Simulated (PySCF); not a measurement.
# H2O2 (hydrogen peroxide) at HF/3-21G

What is the energy change on altering one bond length of H2O2 (hydrogen peroxide) at HF/3-21G? 

The calculation is run with PySCF 2.14.0.

3 further runs of the same task are left out: 3 set aside as unsound or not needed.

**Experimental background.**

Hydrogen peroxide is a twisted chain in which a single O–O bond joins two hydroxyl groups turned out of a common plane. In the gas the O–O bond is 1.4518 ± 0.0006 Å long and the O–H bond 0.962 ± 0.001 Å, with an H–O–O angle of 100.0 ± 0.1° and a dihedral angle of 113.7 ± 0.2° [2]. These are equilibrium parameters, fitted to the rotational constants of HOOH, HOOD and DOOD after coupled-cluster corrections for vibration [2]. They can be compared directly with a computed minimum, though they are not wholly independent of theory.

The measured rotational constants describe the vibrating molecule. For the ground state of HOOH, A, B and C are 301730.35, 26168.41 and 25158.11 MHz, and for DOOD 165084.51, 23328.73 and 22018.50 MHz, all quoted from earlier work [2]. Vibrational averaging places them below the constants of the static equilibrium structure, so a calculation at the minimum should give larger ones.

The two hydroxyl groups can also tunnel through the trans barrier between mirror-image forms, which splits the ground state. In HOOD, studied by submillimetre and far-infrared spectroscopy in a flowing gas of mixed isotopologues at room temperature, the splitting is 173461.54 ± 0.02 MHz [2], or roughly 6 cm⁻¹. The fit includes interaction between the two sublevels and gives each its own constants: A, B and C are 212836.71, 24848.38 and 23397.99 MHz in the lower, and 212665.34, 24812.97 and 23447.92 MHz in the upper, with fit uncertainties below 0.1 MHz [2]. A static calculation has no such splitting; it appears only when the torsional motion is solved on the potential. It also depends strongly on isotope, and in HOOH is roughly twice as large.

The infrared bands belong to H₂O₂ in ices and are doubtful as frequencies of the free molecule. After electron-irradiated water ice had been warmed to 170 K and most of the water had sublimed, the residue showed the asymmetric bend at 1389 cm⁻¹, the symmetric bend at 1454 cm⁻¹ and their combination at 2848 cm⁻¹ [3]. In the crystalline water ice at 12 K the combination band lay at 2851 ± 2 cm⁻¹ and was about 45 cm⁻¹ wide [3]. Hydrogen bonding stiffens the bends, the asymmetric one most, and so puts them well above their gas-phase positions. H₂¹⁸O₂, formed at 10 K in an ice grown from acetylene, ¹⁸O₂ and hydrogen atoms, absorbed at 832 and 1384 cm⁻¹ in reflection–absorption spectra [1]; the lower band is probably the O–O stretch.

Sources

[1] "Formation of complex molecules in translucent clouds: Acetaldehyde, vinyl alcohol, ketene, and ethanol via nonenergetic processing of C2H2 ice" (2020, arXiv:2002.06971)
[2] "Accidental Interaction in the Torsional Spectrum of Singly Deuterated Hydrogen Peroxide HOOD" (2021, arXiv:2105.09186)
[3] "Formation of Hydrogen, Oxygen, and Hydrogen Peroxide in Electron Irradiated Crystalline Water Ice" (2005, arXiv:astro-ph/0511548)

The runs below aren't set against these values.

## (1) Starting point

H2O2 has 4 atoms, charge 0, and is taken as a singlet. As SMILES, `OO`. The coordinates come from a PBE0-D4/def2-TZVP relaxation.

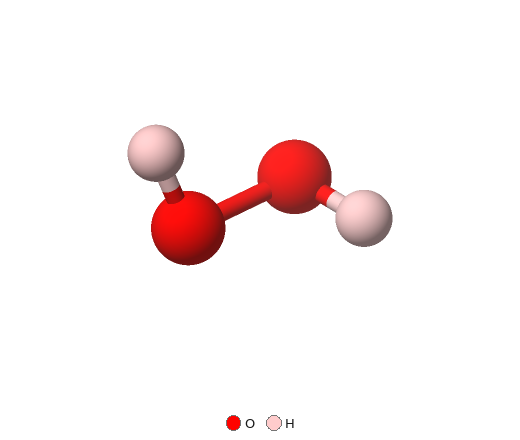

Viewed from a chosen angle; oxygen red, hydrogen pink.

## (2) The energy at HF/3-21G

job.py

```python
from pyscf import gto

system = gto.Mole()
system.atom = '''
O       -0.486800      -0.581100       0.030600
O        0.048300       0.728400       0.206900
H        0.186400      -1.117000       0.467400
H        0.252100       0.969800      -0.704900
'''
system.charge = 0
system.spin = 0
system.max_memory = 1860
system.verbose = 3
system.basis = '3-21g'
system.build()

mf = system.RHF()
mf.conv_tol = 1e-10
mf.kernel()
if not mf.converged:
    mf = mf.newton().run(mf.mo_coeff, mf.mo_occ)

e_final = mf.e_tot
print('Final energy', e_final)
```

Run with:

```sh
$ OMP_NUM_THREADS=1 python job.py
```

What it wrote:

```text
converged SCF energy = -149.942995361614
Final energy -149.94299536161358
```

Run time: 0.48 s. Hardware: 1 thread of Arm Neoverse V2, shared host; peak memory 0.14 GiB.

## (3) The distorted shape, same level

run.py

```python
from pyscf import gto

mol = gto.M(
    atom=[
    ('O', (-1.025388, -0.152357, -0.318858)),
    ('O', (-0.490288, 1.157143, -0.142558)),
    ('H', (0.186400, -1.117000, 0.467400)),
    ('H', (-0.286488, 1.398543, -1.054358)),
],
    max_memory=1860,
    verbose=3,
    basis='3-21g',
)

calc0 = mol.RHF()
calc0.conv_tol = 1e-10
calc0.kernel()
if not calc0.converged:
    calc0 = calc0.newton().run(calc0.mo_coeff, calc0.mo_occ)

e_tot = calc0.e_tot
print('E(%s) = %.9f' % ('HF', e_tot))
```

Run with:

```sh
$ OMP_NUM_THREADS=1 python run.py
```

What it wrote:

```text
converged SCF energy = -149.788773454499
E(HF) = -149.788773454
```

Run time: 0.5 s. Hardware: 1 thread of Arm Neoverse V2, shared host; peak memory 0.14 GiB.

## (4) What came out

At HF/3-21G:

| quantity | value |
| --- | --- |
| first shape: total energy | -149.94300 Eh |
| first shape: dipole moment | 2.28 D |
| first shape: HOMO energy | -12.54 eV |
| first shape: LUMO energy | 6.97 eV |
| first shape: HOMO–LUMO gap | 19.51 eV |
| distorted shape: total energy | -149.78877 Eh |
| distorted shape: dipole moment | 2.13 D |
| distorted shape: HOMO energy | -11.06 eV |
| distorted shape: LUMO energy | 0.92 eV |
| distorted shape: HOMO–LUMO gap | 11.98 eV |
| energy change with the O1–H3 bond stretched from 0.965 to 1.737 Å | 4.197 eV |

In words: With the O1–H3 bond stretched from 0.965 to 1.737 Å the energy rises by 4.20 eV (405 kJ/mol). The first shape isn't relaxed at this level, so the change isn't measured from a minimum. A restricted reference can't describe the breaking bond well at this length.
